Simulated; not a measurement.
# Rb_Mg (0) in a 56-atom cell of MgSc2S4 (Fd-3m)

Wanted: the geometry of Rb_Mg at charge 0 in MgSc2S4 (Fd-3m), and the states that it brings. We take a cell of 56 host atoms with 1 Mg taken out and 1 Rb put in.

Calculated with an electronic-structure code; plane-wave PAW DFT, PBEsol; relaxation and single points of a defect supercell.

**1. The structure**

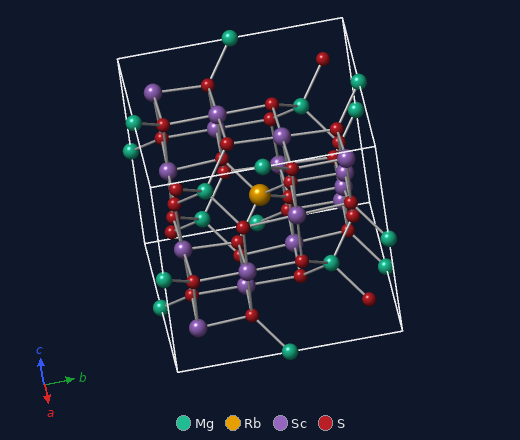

Start, viewed from a free direction; magnesium teal, rubidium orange, scandium purple, sulfur red. Some periodic images of atoms are drawn too.

The cell holds 56 atoms: 7 Mg, 1 Rb, 16 Sc and 32 S. Cell: a = 10.581 Å, b = 10.581 Å, c = 10.581 Å, α = 90.0°, β = 90.0°, γ = 90.0°. It derives from MgSc2S4 (space group Fd-3m). Nearest the centre at fractional (0.250, 0.750, 0.750): Rb6 at 0.00 Å, S26 at 2.44 Å, S42 at 2.44 Å, S38 at 2.44 Å, S54 at 2.44 Å, Sc24 at 4.39 Å, Sc13 at 4.39 Å, Sc12 at 4.39 Å.

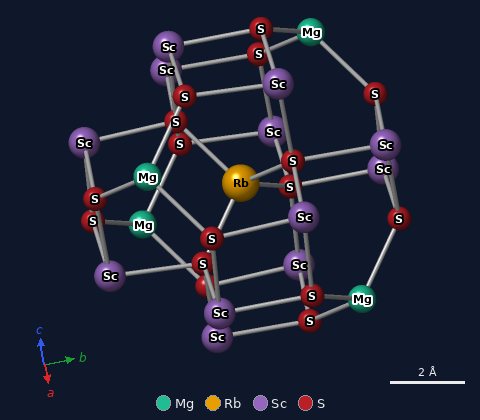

The atoms within 5 Å of the centre.

The host's dielectric constants go in as inputs: 6.61 for the electrons alone, 15.67 with the ions, from a response run on this crystal (DFPT, PBEsol) at that run's own cell.

The cell's shortest repeat is 10.6 Å.

The total moment is held at 1 μB.

**2. Relaxation, PBEsol**

Random displacements of about 0.05 Å break the site symmetry at the start, so that the relaxation can reach a distorted minimum if there is one. Forces are taken at one point at (¼, ¼, ¼). The electron count is odd, so at least one spin is unpaired; this run locks the moment at 1 μB.

File q0_M1.relax/input.yaml:

```yaml
crystal:
  lattice:
    - [10.58071308, 0.0, 0.0]
    - [0.0, 10.58071308, 0.0]
    - [0.0, 0.0, 10.58071308]
  atoms:
    - { symbol: Mg, position: [0.0, 0.0, 0.0] }
    - { symbol: Mg, position: [0.0, 0.5, 0.5] }
    - { symbol: Mg, position: [0.5, 0.0, 0.5] }
    - { symbol: Mg, position: [0.5, 0.5, 0.0] }
    - { symbol: Mg, position: [0.25, 0.25, 0.25] }
    - { symbol: Rb, position: [0.25, 0.75, 0.75] }
    - { symbol: Mg, position: [0.75, 0.25, 0.75] }
    - { symbol: Mg, position: [0.75, 0.75, 0.25] }
    - { symbol: Sc, position: [0.125, 0.125, 0.625] }
    - { symbol: Sc, position: [0.125, 0.625, 0.125] }
    - { symbol: Sc, position: [0.625, 0.125, 0.125] }
    - { symbol: Sc, position: [0.625, 0.625, 0.625] }
    - { symbol: Sc, position: [0.375, 0.375, 0.625] }
    - { symbol: Sc, position: [0.375, 0.875, 0.125] }
    - { symbol: Sc, position: [0.875, 0.375, 0.125] }
    - { symbol: Sc, position: [0.875, 0.875, 0.625] }
    - { symbol: Sc, position: [0.375, 0.125, 0.875] }
    - { symbol: Sc, position: [0.375, 0.625, 0.375] }
    - { symbol: Sc, position: [0.875, 0.125, 0.375] }
    - { symbol: Sc, position: [0.875, 0.625, 0.875] }
    - { symbol: Sc, position: [0.125, 0.375, 0.875] }
    - { symbol: Sc, position: [0.125, 0.875, 0.375] }
    - { symbol: Sc, position: [0.625, 0.375, 0.375] }
    - { symbol: Sc, position: [0.625, 0.875, 0.875] }
    - { symbol: S, position: [0.38308278, 0.11691722, 0.11691722] }
    - { symbol: S, position: [0.38308278, 0.61691722, 0.61691722] }
    - { symbol: S, position: [0.88308278, 0.11691722, 0.61691722] }
    - { symbol: S, position: [0.88308278, 0.61691722, 0.11691722] }
    - { symbol: S, position: [0.36691722, 0.36691722, 0.86691722] }
    - { symbol: S, position: [0.36691722, 0.86691722, 0.36691722] }
    - { symbol: S, position: [0.86691722, 0.36691722, 0.36691722] }
    - { symbol: S, position: [0.86691722, 0.86691722, 0.86691722] }
    - { symbol: S, position: [0.36691722, 0.13308278, 0.63308278] }
    - { symbol: S, position: [0.36691722, 0.63308278, 0.13308278] }
    - { symbol: S, position: [0.86691722, 0.13308278, 0.13308278] }
    - { symbol: S, position: [0.86691722, 0.63308278, 0.63308278] }
    - { symbol: S, position: [0.11691722, 0.11691722, 0.38308278] }
    - { symbol: S, position: [0.11691722, 0.61691722, 0.88308278] }
    - { symbol: S, position: [0.61691722, 0.11691722, 0.88308278] }
    - { symbol: S, position: [0.61691722, 0.61691722, 0.38308278] }
    - { symbol: S, position: [0.38308278, 0.38308278, 0.38308278] }
    - { symbol: S, position: [0.38308278, 0.88308278, 0.88308278] }
    - { symbol: S, position: [0.88308278, 0.38308278, 0.88308278] }
    - { symbol: S, position: [0.88308278, 0.88308278, 0.38308278] }
    - { symbol: S, position: [0.13308278, 0.36691722, 0.63308278] }
    - { symbol: S, position: [0.13308278, 0.86691722, 0.13308278] }
    - { symbol: S, position: [0.63308278, 0.36691722, 0.13308278] }
    - { symbol: S, position: [0.63308278, 0.86691722, 0.63308278] }
    - { symbol: S, position: [0.13308278, 0.13308278, 0.86691722] }
    - { symbol: S, position: [0.13308278, 0.63308278, 0.36691722] }
    - { symbol: S, position: [0.63308278, 0.13308278, 0.36691722] }
    - { symbol: S, position: [0.63308278, 0.63308278, 0.86691722] }
    - { symbol: S, position: [0.11691722, 0.38308278, 0.11691722] }
    - { symbol: S, position: [0.11691722, 0.88308278, 0.61691722] }
    - { symbol: S, position: [0.61691722, 0.38308278, 0.61691722] }
    - { symbol: S, position: [0.61691722, 0.88308278, 0.11691722] }
  host:
    repeats: [1, 1, 1]
    atoms:
      - { symbol: Mg, position: [0.0, 0.0, 0.0] }
      - { symbol: Mg, position: [0.0, 0.5, 0.5] }
      # ... 54 more atoms of the perfect host
basis:
  ecutwfc: 420
  xc_grid: 2
hamiltonian:
  xc: pbesol
kpoints:
  mp_grid: { grid: [1, 1, 1], shift: [0.25, 0.25, 0.25] }
magnetization:
  spin_polarized: true
  initial_magnetization: 1
  spin_locking: { lock_magnetization: hard }
scf:
  occupations: { method: fixed }
  max_iter: 60
output:
  forces: true
  charged_corrections:
    epsilon: 6.61
    static_epsilon: 15.67
    defect_position: [0.25, 0.75, 0.75]
relax:
  f_tol: 0.02
  max_steps: 80
  random_displacement: { amplitude: 0.05, seed: 7692 }
checkpoint:
  write: "../q0_M1.relax.run"
  compress: false
  write_wavefunctions: true
  write_every: 100000
```

Started as:

```console
$ dft run input.yaml --threads 4 --pin off --max-ram 7536MiB --backend cpu --events-out ev --progress --plain --runs-dir out
```

Numbers of over 12 decimals in the logs are rounded to 6 here.

The log of the run:

```text
[... repeated set-up lines and file paths are left out, and long positions are rounded to six places ...]
Engine: dft, x86_64-unknown-linux-gnu
Pseudopotentials: kind: paw
Pseudopotential: Mg, paw, valence charge 10, recommended cutoff 420 eV (normal), Mg.paw
Pseudopotential: Rb, paw, valence charge 9, recommended cutoff 420 eV (normal), Rb.paw
Pseudopotential: Sc, paw, valence charge 11, recommended cutoff 420 eV (normal), Sc.paw
Pseudopotential: S, paw, valence charge 6, recommended cutoff 420 eV (normal), S.paw
Functional definition: PBEsol
  exchange = pbesol_x
  correlation = pbesol_c
Crystal: 56 atoms, lattice volume = 1184.527 Å³
Basis set: ecut = 420 eV, 23031 PW (Γ), exchange–correlation on 144×144×144 points (8 copies of the dense FFT grid, shifted against one another)
Bands: 280, of which v1, the nominal top of the filled ones, is band 224 counted from 1 (223 counted from 0)
Symmetry: 1 space group operations
k-points: 1
Non-local potential: Mg, projectors of the file, l = 0: 3, l = 1: 2, l = 2: 1
Non-local potential: Rb, projectors of the file, l = 0: 3, l = 1: 2, l = 2: 2
Non-local potential: Sc, projectors of the file, l = 0: 3, l = 1: 2, l = 2: 3, l = 3: 1
Non-local potential: S, projectors of the file, l = 0: 2, l = 1: 2, l = 2: 2
PAW form: soft (Blöchl's): semilocal exchange-correlation on the pseudo side does not see the compensation charge
PAW frozen core: Mg, regenerated for the run's functional, and the local potential with it (the file was generated under x = pbe(κ = 0.804, μ = 0.219515), c = pbe(β = 0.066725))
PAW frozen core: Rb, regenerated for the run's functional, and the local potential with it (the file was generated under x = pbe(κ = 0.804, μ = 0.219515), c = pbe(β = 0.066725))
PAW frozen core: Sc, regenerated for the run's functional, and the local potential with it (the file was generated under x = pbe(κ = 0.804, μ = 0.219515), c = pbe(β = 0.066725))
PAW frozen core: S, regenerated for the run's functional, and the local potential with it (the file was generated under x = pbe(κ = 0.804, μ = 0.219515), c = pbe(β = 0.066725))
PAW one-centre angular grid: Mg, 110 points (default); XC on 64 Gauss nodes
PAW one-centre angular grid: Rb, 110 points (default); XC on 64 Gauss nodes
PAW one-centre angular grid: Sc, 590 points (default); XC on 64 Gauss nodes
PAW one-centre angular grid: S, 110 points (default); XC on 64 Gauss nodes
Initial density: superposition of atomic densities (chi_scale 0.1, normalization cell, long waves kept (reshape's long-wave potential 0.08 eV rms))
Starting moments: Σ|m| = 1 μB on 56 of 56 sites
Initial wavefunctions: pseudopotential atomic-orbital guess
Functional: x = pbesol(κ = 0.804, μ = 0.123457), c = pbesol(β = 0.046)
SCF iter   1: F=—  HF=-78803.711168 eV  |F-HF|=—  |Δ(HF+E_count)|=         —  Δρ=1.89e-2 (↑1.82e-2 ↓1.89e-2)  dr2=3.95e1  dr2_m=1.87e-2  M=1.000 μB ∫|m|=1.011 μB  β_m=0.30  ethr=3.10e-3  ⟨swp⟩=4.0  Hψ=1705  notcnv=0  defer=100
preconditioner: auto → Resta (q_TF=auto, 2.319 Å⁻¹)  ε∞=6.8  [insulator: Δε(μ)=0.051 eV  Ē_g=7.248 eV  n_scr=250 (ndim 8)  ℏωp=17.4 eV  f_vac=0.000  ε∞_Penn≈6.8]
spin=Collinear: Resta preconditioning applied to the charge; magnetization (m = ρ↑ − ρ↓) channel mixes plain (no charge-response kernel on spin).
SCF iter   2: F=—  HF=-78798.852690 eV  |F-HF|=—  |Δ(HF+E_count)|=    4.86e0  Δρ=1.25e-2 (↑1.22e-2 ↓1.25e-2)  dr2=1.66e1  dr2_m=9.70e-3  M=1.000 μB ∫|m|=1.024 μB  β_m=0.55  ethr=3.10e-3  ⟨swp⟩=2.0  Hψ=611  notcnv=0  defer=102
SCF iter   3: F=—  HF=-78795.768117 eV  |F-HF|=—  |Δ(HF+E_count)|=    3.08e0  Δρ=4.42e-3 (↑3.75e-3 ↓4.42e-3)  dr2=1.19e0  dr2_m=1.41e-2  M=1.000 μB ∫|m|=1.082 μB  β_m=0.61  ethr=3.10e-3  ⟨swp⟩=3.0  Hψ=677  notcnv=0  defer=106
SCF iter   4: F=—  HF=-78795.676476 eV  |F-HF|=—  |Δ(HF+E_count)|=   9.16e-2  Δρ=1.54e-3 (↑1.54e-3 ↓1.51e-3)  dr2=1.75e-1  dr2_m=5.26e-4  M=1.000 μB ∫|m|=1.097 μB  β_m=0.71  ethr=2.66e-4  ⟨swp⟩=3.0  Hψ=827  notcnv=0  defer=107
SCF iter   5: F=—  HF=-78795.703051 eV  |F-HF|=—  |Δ(HF+E_count)|=   2.66e-2  Δρ=7.28e-4 (↑5.44e-4 ↓7.28e-4)  dr2=3.09e-2  dr2_m=5.15e-4  M=1.000 μB ∫|m|=1.103 μB  β_m=0.79  ethr=3.92e-5  ⟨swp⟩=3.0  Hψ=696  notcnv=0  defer=109
SCF iter   6: F=—  HF=-78795.717887 eV  |F-HF|=—  |Δ(HF+E_count)|=   1.48e-2  Δρ=5.27e-4 (↑2.20e-4 ↓5.27e-4)  dr2=1.19e-2  dr2_m=5.53e-4  M=1.000 μB ∫|m|=1.102 μB  β_m=0.81  ethr=6.91e-6  ⟨swp⟩=2.0  Hψ=724  notcnv=0  defer=109
SCF iter   7: F=—  HF=-78795.720731 eV  |F-HF|=—  |Δ(HF+E_count)|=   2.84e-3  Δρ=4.99e-4 (↑1.28e-4 ↓4.99e-4)  dr2=1.03e-2  dr2_m=5.54e-4  M=1.000 μB ∫|m|=1.102 μB  β_m=0.70  ethr=2.67e-6  ⟨swp⟩=2.0  Hψ=694  notcnv=0  defer=109
SCF iter   8: F=—  HF=-78795.721222 eV  |F-HF|=—  |Δ(HF+E_count)|=   4.91e-4  Δρ=1.83e-4 (↑7.11e-5 ↓1.83e-4)  dr2=1.58e-3  dr2_m=6.60e-5  M=1.000 μB ∫|m|=1.101 μB  β_m=0.78  ethr=2.31e-6  ⟨swp⟩=1.5  Hψ=461  notcnv=0  defer=106
SCF iter   9: F=—  HF=-78795.722414 eV  |F-HF|=—  |Δ(HF+E_count)|=   1.19e-3  Δρ=4.61e-5 (↑2.36e-5 ↓4.61e-5)  dr2=9.61e-5  dr2_m=3.91e-6  M=1.000 μB ∫|m|=1.101 μB  β_m=0.82  ethr=3.54e-7  ⟨swp⟩=2.0  Hψ=751  notcnv=0  defer=102
SCF iter  10: F=—  HF=-78795.722459 eV  |F-HF|=—  |Δ(HF+E_count)|=   4.53e-5  Δρ=8.38e-6 (↑7.07e-6 ↓8.38e-6)  dr2=4.55e-6  dr2_m=9.01e-8  M=1.000 μB ∫|m|=1.101 μB  β_m=0.83  ethr=2.24e-9  ⟨swp⟩=2.5  Hψ=1819  notcnv=0
SCF iter  11: F=—  HF=-78795.722462 eV  |F-HF|=—  |Δ(HF+E_count)|=   2.66e-6  Δρ=4.78e-6 (↑2.52e-6 ↓4.78e-6)  dr2=9.21e-7  dr2_m=4.72e-8  M=1.000 μB ∫|m|=1.101 μB  β_m=0.86  ethr=1.02e-9  ⟨swp⟩=3.0  Hψ=1270  notcnv=0
SCF iter  12: F=-78795.722462 eV  HF=-78795.722462 eV  |F-HF|=4.77e-8  |Δ(HF+E_count)|=   2.99e-7  Δρ=1.47e-6 (↑8.85e-7 ↓1.47e-6)  dr2=1.17e-7  dr2_m=3.81e-9  M=1.000 μB ∫|m|=1.101 μB  ethr=2.06e-10  ⟨swp⟩=2.5  Hψ=995  notcnv=0
SCF 1 converged in 12 iterations: F = -78795.722462 eV  dr2 = 1.17e-7
  greatest PAW one-centre occupation: 1.000 electrons in one spin orbital (limit 2), on the Mg atom at site 7 (counted from 0), in its partial waves of l = 0
relax step   1: F+E_penalty+E_count = -78795.72246226 eV  Δ(F+E_penalty+E_count) = +0.000e0 eV  max|allowed force component| = 3.000e0 eV/Å  Δτ_max = 0.0000 Å  (12 SCF iters, dr2 threshold 1.00e-5 eV, accepted)
[... the SCF cycles and remarks between the steps are left out from here to the last step ...]
relax step   2: F+E_penalty+E_count = -78797.90570059 eV  Δ(F+E_penalty+E_count) = -2.183e0 eV  max|allowed force component| = 1.287e0 eV/Å  Δτ_max = 0.1948 Å  (6 SCF iters, dr2 threshold 1.00e-4 eV, accepted)
relax step   3: F+E_penalty+E_count = -78798.73806959 eV  Δ(F+E_penalty+E_count) = -8.324e-1 eV  max|allowed force component| = 2.262e-1 eV/Å  Δτ_max = 0.1958 Å  (6 SCF iters, dr2 threshold 1.00e-4 eV, accepted)
relax step   4: F+E_penalty+E_count = -78798.79054187 eV  Δ(F+E_penalty+E_count) = -5.247e-2 eV  max|allowed force component| = 2.754e-1 eV/Å  Δτ_max = 0.2000 Å  (8 SCF iters, dr2 threshold 3.20e-6 eV, accepted)
relax step   5: F+E_penalty+E_count = -78798.82230745 eV  Δ(F+E_penalty+E_count) = -3.177e-2 eV  max|allowed force component| = 4.101e-2 eV/Å  Δτ_max = 0.0266 Å  (7 SCF iters, dr2 threshold 4.74e-6 eV, accepted)
relax step   6: F+E_penalty+E_count = -78798.82933529 eV  Δ(F+E_penalty+E_count) = -7.028e-3 eV  max|allowed force component| = 3.842e-2 eV/Å  Δτ_max = 0.0290 Å  (8 SCF iters, accepted)
relax step   7: F+E_penalty+E_count = -78798.83673711 eV  Δ(F+E_penalty+E_count) = -7.402e-3 eV  max|allowed force component| = 4.616e-2 eV/Å  Δτ_max = 0.0932 Å  (9 SCF iters, accepted)
relax step   8: F+E_penalty+E_count = -78798.83796845 eV  Δ(F+E_penalty+E_count) = -1.231e-3 eV  max|allowed force component| = 1.622e-2 eV/Å  Δτ_max = 0.0103 Å  (5 SCF iters, dr2 threshold 1.87e-6 eV, accepted)
iter 1 solved again at ethr=1.08e-10 eV; its pass at ethr=3.10e-3 eV (dr2=4.81e-7 eV) is discarded
SCF iter   1: F=—  HF=-78798.837968 eV  |F-HF|=—  |Δ(HF+E_count)|=         —  Δρ=2.33e-6 (↑2.01e-6 ↓2.33e-6)  dr2=4.80e-7  dr2_m=2.09e-9  M=1.000 μB ∫|m|=1.112 μB  β_m=0.30  ethr=1.08e-10  ⟨swp⟩=1.0  Hψ=1362  notcnv=0  defer=103
SCF iter   2: F=—  HF=-78798.837968 eV  |F-HF|=—  |Δ(HF+E_count)|=   2.45e-8  Δρ=1.59e-6 (↑1.51e-6 ↓1.59e-6)  dr2=2.65e-7  dr2_m=3.41e-10  M=1.000 μB ∫|m|=1.112 μB  β_m=0.65  ethr=1.07e-10  ⟨swp⟩=1.5  Hψ=458  notcnv=0  defer=103
SCF iter   3: F=-78798.837969 eV  HF=-78798.837969 eV  |F-HF|=1.19e-8  |Δ(HF+E_count)|=   9.83e-8  Δρ=7.60e-7 (↑6.43e-7 ↓7.60e-7)  dr2=6.00e-8  dr2_m=2.94e-10  M=1.000 μB ∫|m|=1.112 μB  ethr=2.24e-11  ⟨swp⟩=2.0  Hψ=1618  notcnv=0
SCF 9 converged in 3 iterations: F = -78798.837969 eV  dr2 = 6.00e-8
relax step   9: F+E_penalty+E_count = -78798.83796859 eV  Δ(F+E_penalty+E_count) = -1.488e-7 eV  max|allowed force component| = 1.622e-2 eV/Å  Δτ_max = 0.0000 Å  (3 SCF iters, accepted)
NSCF: frozen V_eff on 1 k-points
the band table was solved once a step of the walk had ended and its energy, with any forces and stress, was formed, with the checks that follow a solve (2331 applications of the Hamiltonian). They found nothing against the state; [...]
SCF converged after 3 iterations
Magnetization: 1.0000 μB (224.0000 up, 223.0000 down)
Absolute magnetization: 1.1140 μB (∫|ρ↑−ρ↓|, with the PAW one-centre terms)
Spin contamination: 0.0011 ħ² per cell (⟨S²⟩ above its minimum at these occupations)
Per-site moments (μB) at R_I (Å): [(0.000238658, 1.002682), (-9.772305804193131e-5, 1.002406), (0.000617393, 1.001563), [... 53 left out ...]
Free energy (F): -78798.837969 eV
Harris-Foulkes:  -78798.837969 eV  (|F-HF|=1.19e-8)
Internal energy: -78798.837969 eV  (E = F + TS)
E sigma→0 (E₀):  -78798.837969 eV
Fermi energy:    6.023183 (↑ 6.023183, ↓ 5.948980) eV
--- Per-component energies (eV) ---
  E_band       = -5474.958319
  E_kinetic    = 8377.422777
  E_local      = -32495.541297  (includes V_loc(G=0)·N_el)
  E_nonlocal   = 3057.520296
  E_hartree    = 11554.580011
  E_xc         = -5104.800995
  E_vxc        = -5308.930459  (∫ρ·V_xc dr)
  E_paw        = -38129.672019  (= ΣΔE_a)
  E_vpaw       = -2214.590390  (= ΣTr[D̂ρ^β])
  E_aug_tail   = 0.000187  (compensation charges beyond the density's cutoff)
  E_ewald      = -26062.929414
  E_core_change = 4.582485  (= ΣΔE_core)
  E_smearing   = -0.000000  (= −TS)
  E_closure    = -0.000000  (closes the sum)
  Σ components = -78798.837969   (vs F -78798.837969, Δ=0.00e0)
--- Forces (eV/Å), atoms counted from 1 ---
  atom   1  Mg    -0.01216326     0.00747955     0.01108970
  atom   2  Mg    -0.01421539    -0.00850304    -0.01177600
  [... 3 atoms left out ...]
  atom   6  Rb    -0.00341242     0.00462634     0.00611370
  [... 5 atoms left out ...]
  atom  12  Sc    -0.00440096    -0.00323767    -0.00218373
  atom  13  Sc    -0.00481529    -0.00371825     0.00073553
  atom  14  Sc    -0.00412466    -0.00482401     0.00336563
  [... 3 atoms left out ...]
  atom  18  Sc     0.00058104     0.00629490    -0.00215262
  [... 2 atoms left out ...]
  atom  21  Sc    -0.00324643    -0.00485858    -0.00744263
  [... 4 atoms left out ...]
  atom  26  S     -0.00375887     0.00005455    -0.00178048
  [... 11 atoms left out ...]
  atom  38  S      0.00933572    -0.00376799     0.00191953
  [... 3 atoms left out ...]
  atom  42  S      0.00088750     0.00264312    -0.00095996
  [... 11 atoms left out ...]
  atom  54  S      0.01128444    -0.00001390    -0.00405242
  [... 2 atoms left out ...]
  max |Σ_I F_I| component: 3.48e-5 eV/Å
--- Band table (eV) ---
  k-point 0 ↑: bands = ["-68.3897", "-68.3747", "-68.3405", "-68.3393", [... 272 left out ...] "10.1698", "10.2393", "10.2475", "10.2757"]
  k-point 0 ↓: bands = ["-68.3897", "-68.3749", "-68.3402", "-68.3391", [... 272 left out ...] "10.1743", "10.2444", "10.2515", "10.2797"]
--- Relaxed structure (9 steps of the walk, 9 accepted, 0 SCFs on fresh bases) ---
  F+E_penalty+E_count = -78798.83796859 eV   max|allowed force component| = 1.622e-2 eV/Å
  atoms:
    - { symbol: Mg, position: [-0.000373, -0.000540, -0.000360] }
    - { symbol: Mg, position: [-0.000508, 0.499948, 0.500307] }
    [... 3 atoms left out ...]
    - { symbol: Rb, position: [0.212363, 0.751995, 0.751341] }
    [... 5 atoms left out ...]
    - { symbol: Sc, position: [0.631381, 0.622755, 0.623211] }
    - { symbol: Sc, position: [0.380173, 0.378106, 0.627363] }
    - { symbol: Sc, position: [0.380829, 0.871891, 0.121462] }
    [... 3 atoms left out ...]
    - { symbol: Sc, position: [0.379912, 0.626666, 0.378673] }
    [... 2 atoms left out ...]
    - { symbol: Sc, position: [0.123864, 0.356508, 0.883646] }
    [... 4 atoms left out ...]
    - { symbol: S, position: [0.399665, 0.610513, 0.611147] }
    [... 11 atoms left out ...]
    - { symbol: S, position: [0.100406, 0.584081, 0.912905] }
    [... 3 atoms left out ...]
    - { symbol: S, position: [0.402318, 0.889000, 0.889693] }
    [... 11 atoms left out ...]
    - { symbol: S, position: [0.099673, 0.913153, 0.583885] }
    [... 2 atoms left out ...]
```

It took 2.8 min on 4 threads of Intel Xeon 6975P-C (Granite Rapids), shared host; peak memory 3.6 GiB.

[end of part 1 of 3]

[Logs are printed without paths, hosts, clocks, repeated set-up lines and the standing remarks that a program may print on its own settings, such as how far it seeks lower states.]

[Hosts, paths, dates, database ids (printed as entryN), source tags and the programs' standing remarks are cut or masked in the printed files.]

[A defect's name tells the site on which it was built; relaxed atoms can leave that site.]

[For some hosts the program warned that the k-mesh of the response run may be too coarse for force constants and the static dielectric constant; such warnings are not shown here.]
